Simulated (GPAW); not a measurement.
# Electron bands of BN

BN (space group R3m, No. 160), with a = 2.502 Å and c = 10.119 Å. The bands below were calculated in GPAW with the LDA functional (a plane-wave cutoff of 600 eV). Dots are the computed points. Zero is the top of the valence band.

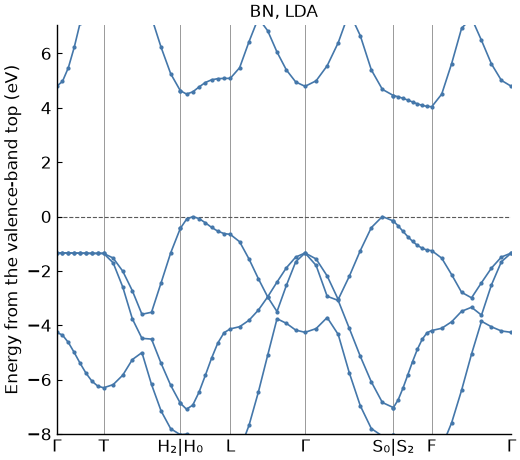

Along this path the valence-band top lies between S₀ and Γ (about 13 % of the way from S₀) and the conduction-band bottom at F. That makes an indirect gap of 4.04 eV. Vertical transitions start at 4.59 eV, between H₀ and L (about 25 % of the way from H₀). Another maximum, between H₀ and L (about 25 % of the way from H₀), lies only 4 meV lower. LDA as a rule gives too small a gap, so the measured one is probably larger.

Wall times in the study that this comes from, which may hold more runs than are used here (GPAW, LDA, BN, 2 atoms, cutoff 600 eV), all on 4 MPI ranks of Arm Neoverse V1, shared host:

| run | k-mesh | wall time |
| --- | --- | --- |
| SCF | 10×10×10 | 9.7 s |
| bands | – | 5.9 s |

Each time is that of one step. Some steps read the files of earlier runs, which need not all be listed here.
